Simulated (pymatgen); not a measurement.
# Powder pattern of Na₂Te

Na₂Te is cubic, space group Fm3̄m (No. 225). The neutron powder pattern was calculated from the crystal structure from 5° to 80° for neutrons of 1.225 Å (kinematic theory, the nuclei alone scatter, B factors of 1.3 to 2.2 Å²). Lines under 2 % of the strongest are left out.

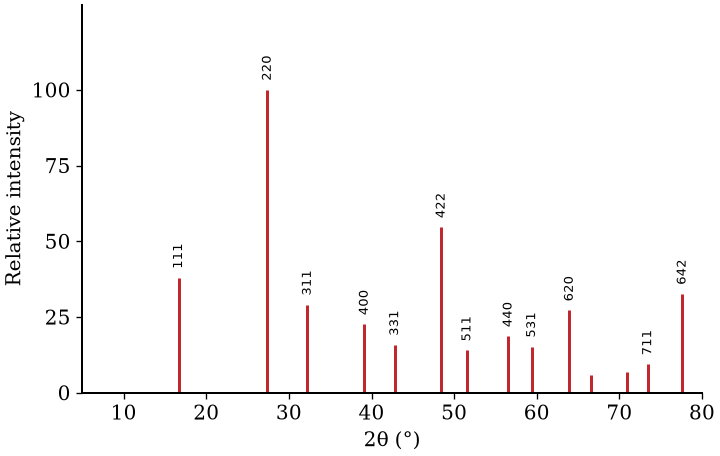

**What d belongs to the highest line, at 2θ = 27.40°?** d = λ / (2 sin θ) = 1.2250 / (2 × sin 13.700°) = 2.586 Å; the planes are (220).

**The line at 32.25° is (311). How long is the edge of the cubic cell?** a = d√11 = 2.205 × 3.317 = 7.31 Å.

**Where would the line at 32.25° stand with neutrons of 1.54 Å?** The spacing stays at 2.205 Å, so sin θ = 1.54 / (2 × 2.205) = 0.3492 and 2θ = 40.9°.

Cost of the run (pymatgen, neutron powder pattern, Na2Te): 1.3 s of wall time on 1 thread of Arm Neoverse V2, shared host.
